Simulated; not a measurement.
## Geometry relaxation, with input and output: BN (part 1 of 3)

The run: geometry relaxation of BN (slab, 16 atoms in the cell). Method and program: DFT PBE+D3(BJ), scalar-relativistic, plane waves, PAW, no spin polarisation.

The structure derives from a Materials Project entry. The input holds or restrains some coordinates. Forces given for the steps count only the free coordinates. It belongs to a series of runs on one base structure; here: lower part held, upper part relaxed from the bulk's places.

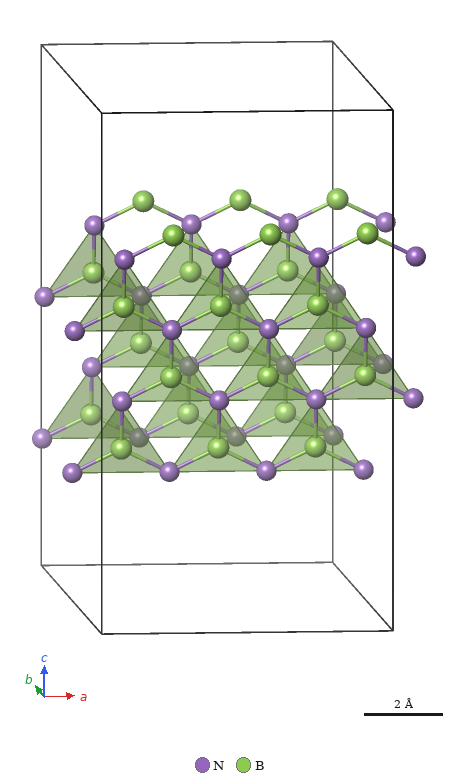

*The structure as given in the input (polyhedral view of the 3 × 1 repeat of the cell, with the vacuum cut short, seen slightly off an axis; polyhedra are completed across the faces of the cell). An atom can appear more than once, as a periodic image.*

Input file
```yaml
crystal:
  lattice:
    - [2.5051851807, 0.0, 0.0]
    - [-1.2550935903, 7.022947269, 0.0]
    - [0.0, 0.0, 21.8825757445]
  atoms:
    - { symbol: "N", position: [0.9688621645, 0.9362999062, 0.3427384458] }
    - { symbol: "N", position: [0.9688621645, 0.4362999062, 0.3427384458] }
    - { symbol: B, position: [0.4529572661, 0.9044291036, 0.3742060776] }
    - { symbol: B, position: [0.4529572661, 0.4044291036, 0.3742060776] }
    - { symbol: "N", position: [0.4219847511, 0.8407392227, 0.4370902713] }
    - { symbol: "N", position: [0.4219847511, 0.3407392227, 0.4370902713] }
    - { symbol: B, position: [0.9060798527, 0.8088684201, 0.4685579032] }
    - { symbol: B, position: [0.9060798527, 0.3088684201, 0.4685579032] }
    - { symbol: "N", position: [0.8751073377, 0.7451785392, 0.5314420968] }
    - { symbol: "N", position: [0.8751073377, 0.2451785392, 0.5314420968] }
    - { symbol: B, position: [0.3592024393, 0.7133077366, 0.5629097287] }
    - { symbol: B, position: [0.3592024393, 0.2133077366, 0.5629097287] }
    - { symbol: "N", position: [0.3282299243, 0.6496178557, 0.6257939224] }
    - { symbol: "N", position: [0.3282299243, 0.1496178557, 0.6257939224] }
    - { symbol: B, position: [0.8123250258, 0.6177470531, 0.6572615542] }
    - { symbol: B, position: [0.8123250258, 0.1177470531, 0.6572615542] }
basis:
  ecutwfc: 420
kpoints:
  mp_grid: { grid: [11, 4, 1] }
hamiltonian:
  xc: pbe
  dispersion: d3bj
scf:
  occupations: { method: gaussian, width: 0.05 }
output:
  forces: true
  eigenvalues: true
  write_density: true
  write_potential: true
  elf: true
  volumetric_format: npy
relax:
  adjacent_minimum: "off"
  f_tol: 0.02
  max_steps: 90
  constraints: [{ sites: [0, 1, 2, 3, 4, 5] }]
efield:
  axis: 3
  dipole_correction: true
  ramp_width: 0.04
```

Launched with:
```bash
dft run input.yaml --threads 2 --pin off --max-ram 5120MiB --backend cpu --events-out ev --progress --plain --runs-dir out
```

The program's output
```
Engine: dft, x86_64-unknown-linux-gnu
Pseudopotentials: kind: paw
Pseudopotential: N, paw, valence charge 5, recommended cutoff 420 eV (normal), N.paw
Pseudopotential: B, paw, valence charge 3, recommended cutoff 420 eV (normal), B.paw
Functional definition: PBE
  parameter kappa = 0.804
  parameter beta = 0.06672455060314922
  exchange = pbe_x(kappa = kappa, mu = beta*pi^2/3)
  correlation = pbe_c(beta = beta)
Crystal: 16 atoms, lattice volume = 384.997 Å³
Basis set: ecut = 420 eV, 7523 PW (Γ), exchange–correlation on 36×96×300 points (8 copies of the dense FFT grid, shifted against one another)
Bands: 48, of which v1, the nominal top of the filled ones, is band 32 counted from 1 (31 counted from 0)
Symmetry: 2 space group operations
Space group: P1 (ITA 1), of the structure as read, at distance tolerance 7.3e-5 Å
k-points: 23 of 44 (time reversal used)
Non-local potential: N, projectors of the file, l = 0: 2, l = 1: 2, l = 2: 1
Non-local potential: B, projectors of the file, l = 0: 2, l = 1: 2, l = 2: 1
PAW form: soft (Blöchl's): semilocal exchange-correlation on the pseudo side does not see the compensation charge
PAW one-centre angular grid: N, 110 points (default); XC on 64 Gauss nodes
PAW one-centre angular grid: B, 110 points (default); XC on 64 Gauss nodes
Initial density: superposition of atomic densities (neutral atoms: chi_scale 0, normalization atom), corrected by the library's trained network
Initial wavefunctions: pseudopotential atomic-orbital guess
Functional: x = pbe(κ = 0.804, μ = 0.2195149727645171), c = pbe(β = 0.06672455060314922)
SCF iter   1: F=—  HF=-4328.573965 eV  |F-HF|=—  |Δ(HF+E_count)|=         —  Δρ=2.94e-2  dr2=3.66e1  ethr=1.77e-3  p=0.287 e·Å  D=1.35e-1 V/Å  ΔV_dip=-2.95 eV  dr2_dipole=1.98e1  V_vac-E_F(+/−)=5.45/8.40 eV  ⟨swp⟩=9.8  Hψ=6727  notcnv=0  defer=141
efield: sawtooth ramp at fractional position 0.9800 (placed from the atoms, in the widest stretch of the axis that holds none; the zero of the levels goes with the place), width 0.0400; the density the first Hamiltonian is built on has a dipole p = 0.287 e·Å; the dipole correction subtracts the counter field D = 1.35e-1 V/Å, which shifts the + side's vacuum level by -2.95 eV against the − side's; the planar-averaged density in the ramp window peaks in size at 6.8e-5 e/Å³
preconditioner: auto → LDOS  [metal: Δε(μ)=0.024 eV  Ē_g=13.630 eV  σ=0.050 eV  W_gap=0.26  n_scr=54 (ndim 8)  ℏωp=15.1 eV  f_vac=0.540  D(μ)=4.27/eV (n_scr^D=22)  β→1.0]
SCF iter   2: F=—  HF=-4330.346893 eV  |F-HF|=—  |Δ(HF+E_count)|=    1.77e0  Δρ=7.30e-2  dr2=1.16e2  ethr=1.77e-3  p=0.422 e·Å  D=1.99e-1 V/Å  ΔV_dip=-4.34 eV  dr2_dipole=6.29e1  V_vac-E_F(+/−)=4.58/8.92 eV  ⟨swp⟩=3.3  Hψ=2182  notcnv=0  defer=197  recentre
SCF iter   3: F=—  HF=-4330.648957 eV  |F-HF|=—  |Δ(HF+E_count)|=   3.02e-1  Δρ=4.85e-2  dr2=1.10e2  ethr=1.77e-3  p=0.518 e·Å  D=2.43e-1 V/Å  ΔV_dip=-5.33 eV  dr2_dipole=6.15e1  V_vac-E_F(+/−)=3.58/8.90 eV  ⟨swp⟩=2.7  Hψ=2061  notcnv=0  defer=236
SCF iter   4: F=—  HF=-4327.922435 eV  |F-HF|=—  |Δ(HF+E_count)|=    2.73e0  Δρ=1.08e-2  dr2=1.01e0  ethr=1.77e-3  p=0.335 e·Å  D=1.58e-1 V/Å  ΔV_dip=-3.45 eV  dr2_dipole=4.12e-1  V_vac-E_F(+/−)=5.10/8.55 eV  ⟨swp⟩=2.3  Hψ=1355  notcnv=0  defer=217
SCF iter   5: F=—  HF=-4327.889257 eV  |F-HF|=—  |Δ(HF+E_count)|=   3.32e-2  Δρ=2.78e-3  dr2=1.17e-1  ethr=1.57e-3  p=0.320 e·Å  D=1.50e-1 V/Å  ΔV_dip=-3.29 eV  dr2_dipole=7.15e-2  V_vac-E_F(+/−)=5.24/8.53 eV  ⟨swp⟩=1.9  Hψ=1287  notcnv=0  defer=174
SCF iter   6: F=—  HF=-4327.898395 eV  |F-HF|=—  |Δ(HF+E_count)|=   9.14e-3  Δρ=5.73e-3  dr2=1.11e0  ethr=1.83e-4  p=0.292 e·Å  D=1.37e-1 V/Å  ΔV_dip=-3.01 eV  dr2_dipole=5.84e-1  V_vac-E_F(+/−)=5.44/8.44 eV  ⟨swp⟩=1.7  Hψ=1025  notcnv=0  defer=187  recentre
SCF iter   7: F=—  HF=-4327.900024 eV  |F-HF|=—  |Δ(HF+E_count)|=   1.63e-3  Δρ=5.37e-3  dr2=1.07e0  ethr=1.83e-4  p=0.296 e·Å  D=1.39e-1 V/Å  ΔV_dip=-3.05 eV  dr2_dipole=6.13e-1  V_vac-E_F(+/−)=5.38/8.43 eV  ⟨swp⟩=1.5  Hψ=933  notcnv=0  defer=187
SCF iter   8: F=—  HF=-4327.916356 eV  |F-HF|=—  |Δ(HF+E_count)|=   1.63e-2  Δρ=9.57e-3  dr2=3.43e0  ethr=1.83e-4  p=0.255 e·Å  D=1.20e-1 V/Å  ΔV_dip=-2.62 eV  dr2_dipole=1.95e0  V_vac-E_F(+/−)=5.67/8.30 eV  ⟨swp⟩=1.9  Hψ=1083  notcnv=0  defer=183  recentre
SCF iter   9: F=—  HF=-4327.891318 eV  |F-HF|=—  |Δ(HF+E_count)|=   2.50e-2  Δρ=1.81e-3  dr2=9.54e-2  ethr=1.83e-4  p=0.275 e·Å  D=1.29e-1 V/Å  ΔV_dip=-2.83 eV  dr2_dipole=5.24e-2  V_vac-E_F(+/−)=5.53/8.36 eV  ⟨swp⟩=1.5  Hψ=1205  notcnv=0  defer=191
SCF iter  10: F=—  HF=-4327.890677 eV  |F-HF|=—  |Δ(HF+E_count)|=   6.40e-4  Δρ=3.42e-4  dr2=5.07e-4  ethr=1.49e-4  p=0.274 e·Å  D=1.29e-1 V/Å  ΔV_dip=-2.82 eV  dr2_dipole=1.53e-4  V_vac-E_F(+/−)=5.54/8.36 eV  ⟨swp⟩=1.5  Hψ=928  notcnv=0  defer=191
SCF iter  11: F=—  HF=-4327.891006 eV  |F-HF|=—  |Δ(HF+E_count)|=   3.29e-4  Δρ=1.17e-3  dr2=5.60e-2  ethr=7.93e-7  p=0.272 e·Å  D=1.28e-1 V/Å  ΔV_dip=-2.80 eV  dr2_dipole=3.22e-2  V_vac-E_F(+/−)=5.55/8.35 eV  ⟨swp⟩=2.0  Hψ=1362  notcnv=0  defer=191
SCF iter  12: F=—  HF=-4327.890636 eV  |F-HF|=—  |Δ(HF+E_count)|=   3.71e-4  Δρ=1.31e-4  dr2=3.52e-4  ethr=7.93e-7  p=0.275 e·Å  D=1.29e-1 V/Å  ΔV_dip=-2.82 eV  dr2_dipole=1.98e-4  V_vac-E_F(+/−)=5.53/8.36 eV  ⟨swp⟩=1.0  Hψ=908  notcnv=0  defer=191
SCF iter  13: F=—  HF=-4327.890639 eV  |F-HF|=—  |Δ(HF+E_count)|=   3.16e-6  Δρ=5.40e-5  dr2=1.74e-5  ethr=5.50e-7  p=0.275 e·Å  D=1.29e-1 V/Å  ΔV_dip=-2.83 eV  dr2_dipole=2.53e-6  V_vac-E_F(+/−)=5.53/8.36 eV  ⟨swp⟩=1.0  Hψ=916  notcnv=0  defer=191
SCF iter  14: F=—  HF=-4327.890642 eV  |F-HF|=—  |Δ(HF+E_count)|=   3.23e-6  Δρ=3.33e-5  dr2=1.51e-5  ethr=1.56e-8  p=0.276 e·Å  D=1.30e-1 V/Å  ΔV_dip=-2.83 eV  dr2_dipole=6.90e-6  V_vac-E_F(+/−)=5.53/8.36 eV  ⟨swp⟩=30.0  Hψ=12409  notcnv=0
iter 15 did not close the SCF: its close was put off until two iterations running show no level that it waits for move by more than its bar (scf_convergence_deferred on its scf_iter line)
SCF iter  15: F=-4327.890643 eV  HF=-4327.890643 eV  |F-HF|=7.74e-7  |Δ(HF+E_count)|=   1.56e-6  Δρ=1.43e-5  dr2=2.10e-6  ethr=1.56e-8  p=0.276 e·Å  D=1.30e-1 V/Å  ΔV_dip=-2.84 eV  dr2_dipole=7.41e-7  V_vac-E_F(+/−)=5.53/8.36 eV  ⟨swp⟩=15.5  Hψ=8574  notcnv=0
SCF iter  16: F=-4327.890645 eV  HF=-4327.890644 eV  |F-HF|=5.18e-7  |Δ(HF+E_count)|=   1.00e-6  Δρ=6.58e-6  dr2=2.10e-7  ethr=3.29e-9  p=0.276 e·Å  D=1.30e-1 V/Å  ΔV_dip=-2.83 eV  dr2_dipole=2.59e-11  V_vac-E_F(+/−)=5.53/8.36 eV  ⟨swp⟩=14.2  Hψ=8333  notcnv=0
SCF 1 converged in 16 iterations: F = -4327.890645 eV  dr2 = 2.10e-7
  greatest PAW one-centre occupation: 0.816 electrons in one spin orbital (limit 2), on the N atom at site 1 (counted from 0), in its partial waves of l = 0
relax step   1: F+E_penalty+E_count = -4327.89064501 eV  Δ(F+E_penalty+E_count) = +0.000e0 eV  max|allowed force component| = 1.482e0 eV/Å  Δτ_max = 0.0000 Å  (16 SCF iters, dr2 threshold 1.00e-5 eV, accepted)
Initial density: handed on by an earlier stage of this run
Initial wavefunctions: those handed on with the density
iter 1 solved again at ethr=2.52e-4 eV; its pass at ethr=3.10e-3 eV (dr2=1.61e-1 eV) is discarded
SCF iter   1: F=—  HF=-4327.984216 eV  |F-HF|=—  |Δ(HF+E_count)|=         —  Δρ=5.60e-3  dr2=1.59e-1  ethr=2.52e-4  p=0.276 e·Å  D=1.30e-1 V/Å  ΔV_dip=-2.83 eV  dr2_dipole=4.07e-2  V_vac-E_F(+/−)=5.53/8.36 eV  ⟨swp⟩=1.4  Hψ=4106  notcnv=0  defer=188
efield: sawtooth ramp at fractional position 0.9800 (handed on by an earlier solve), width 0.0400; the density the first Hamiltonian is built on has a dipole p = 0.276 e·Å; the dipole correction subtracts the counter field D = 1.30e-1 V/Å, which shifts the + side's vacuum level by -2.83 eV against the − side's; the planar-averaged density in the ramp window peaks in size at 2.1e-6 e/Å³
preconditioner: auto → LDOS  [metal: Δε(μ)=0.005 eV  Ē_g=13.505 eV  σ=0.050 eV  W_gap=0.06  n_scr=54 (ndim 8)  ℏωp=15.1 eV  f_vac=0.538  D(μ)=17.47/eV (n_scr^D=148)  β→1.0]
SCF iter   2: F=—  HF=-4327.975097 eV  |F-HF|=—  |Δ(HF+E_count)|=   9.12e-3  Δρ=2.86e-3  dr2=1.22e-1  ethr=2.48e-4  p=0.277 e·Å  D=1.30e-1 V/Å  ΔV_dip=-2.85 eV  dr2_dipole=5.55e-2  V_vac-E_F(+/−)=5.51/8.36 eV  ⟨swp⟩=3.0  Hψ=1814  notcnv=0  defer=188
SCF iter   3: F=—  HF=-4327.965329 eV  |F-HF|=—  |Δ(HF+E_count)|=   9.77e-3  Δρ=7.25e-4  dr2=9.82e-3  ethr=1.90e-4  p=0.278 e·Å  D=1.31e-1 V/Å  ΔV_dip=-2.86 eV  dr2_dipole=4.25e-3  V_vac-E_F(+/−)=5.50/8.36 eV  ⟨swp⟩=2.2  Hψ=1116  notcnv=0  defer=188
SCF iter   4: F=—  HF=-4327.966445 eV  |F-HF|=—  |Δ(HF+E_count)|=   1.12e-3  Δρ=3.98e-4  dr2=1.24e-3  ethr=1.53e-5  p=0.279 e·Å  D=1.31e-1 V/Å  ΔV_dip=-2.87 eV  dr2_dipole=1.76e-6  V_vac-E_F(+/−)=5.50/8.37 eV  ⟨swp⟩=1.5  Hψ=1316  notcnv=0  defer=188
SCF iter   5: F=—  HF=-4327.966443 eV  |F-HF|=—  |Δ(HF+E_count)|=   1.86e-6  Δρ=3.05e-4  dr2=8.61e-4  ethr=1.93e-6  p=0.278 e·Å  D=1.31e-1 V/Å  ΔV_dip=-2.86 eV  dr2_dipole=1.05e-7  V_vac-E_F(+/−)=5.50/8.37 eV  ⟨swp⟩=2.2  Hψ=1507  notcnv=0  defer=188
SCF iter   6: F=—  HF=-4327.966391 eV  |F-HF|=—  |Δ(HF+E_count)|=   5.25e-5  Δρ=2.69e-4  dr2=5.31e-4  ethr=1.34e-6  p=0.278 e·Å  D=1.31e-1 V/Å  ΔV_dip=-2.86 eV  dr2_dipole=2.12e-5  V_vac-E_F(+/−)=5.51/8.37 eV  ⟨swp⟩=1.0  Hψ=933  notcnv=0  defer=188
SCF iter   7: F=—  HF=-4327.966367 eV  |F-HF|=—  |Δ(HF+E_count)|=   2.39e-5  Δρ=2.17e-4  dr2=3.81e-4  ethr=8.29e-7  p=0.278 e·Å  D=1.31e-1 V/Å  ΔV_dip=-2.86 eV  dr2_dipole=1.19e-4  V_vac-E_F(+/−)=5.51/8.37 eV  ⟨swp⟩=1.2  Hψ=942  notcnv=0  defer=188
SCF iter   8: F=—  HF=-4327.966372 eV  |F-HF|=—  |Δ(HF+E_count)|=   5.77e-6  Δρ=1.38e-4  dr2=1.23e-4  ethr=5.95e-7  p=0.278 e·Å  D=1.31e-1 V/Å  ΔV_dip=-2.86 eV  dr2_dipole=1.33e-5  V_vac-E_F(+/−)=5.51/8.37 eV  ⟨swp⟩=1.2  Hψ=923  notcnv=0  defer=188
SCF iter   9: F=-4327.966262 eV  HF=-4327.966387 eV  |F-HF|=1.26e-4  |Δ(HF+E_count)|=   1.49e-5  Δρ=8.45e-5  dr2=9.70e-5  ethr=1.56e-7  p=0.279 e·Å  D=1.31e-1 V/Å  ΔV_dip=-2.86 eV  dr2_dipole=4.94e-5  V_vac-E_F(+/−)=5.51/8.38 eV  ⟨swp⟩=24.0  Hψ=11475  notcnv=0
SCF iter  10: F=-4327.966267 eV  HF=-4327.966385 eV  |F-HF|=1.18e-4  |Δ(HF+E_count)|=   2.12e-6  Δρ=6.34e-5  dr2=8.72e-5  ethr=1.52e-7  p=0.279 e·Å  D=1.31e-1 V/Å  ΔV_dip=-2.87 eV  dr2_dipole=4.85e-5  V_vac-E_F(+/−)=5.51/8.38 eV  ⟨swp⟩=15.2  Hψ=9340  notcnv=0
SCF iter  11: F=-4327.966367 eV  HF=-4327.966395 eV  |F-HF|=2.80e-5  |Δ(HF+E_count)|=   9.38e-6  Δρ=3.13e-5  dr2=2.01e-5  ethr=1.36e-7  p=0.279 e·Å  D=1.31e-1 V/Å  ΔV_dip=-2.87 eV  dr2_dipole=1.12e-5  V_vac-E_F(+/−)=5.51/8.38 eV  ⟨swp⟩=17.5  Hψ=9486  notcnv=0
SCF 2 converged in 11 iterations: F = -4327.966367 eV  dr2 = 2.01e-5
relax step   2: F+E_penalty+E_count = -4327.96636664 eV  Δ(F+E_penalty+E_count) = -7.572e-2 eV  max|allowed force component| = 9.853e-1 eV/Å  Δτ_max = 0.0964 Å  (11 SCF iters, dr2 threshold 1.00e-4 eV, accepted)
iter 1 solved again at ethr=1.33e-3 eV; its pass at ethr=3.10e-3 eV (dr2=8.53e-1 eV) is discarded
```

Cost: the PBE+D3(BJ) relaxation behind this (16 atoms in its input) took 4.5 min on 2 threads of Intel Xeon at 2.5 GHz (Skylake/Cascade Lake), with a peak memory of 0.77 GiB. The host was shared with other jobs. The program was a development build.
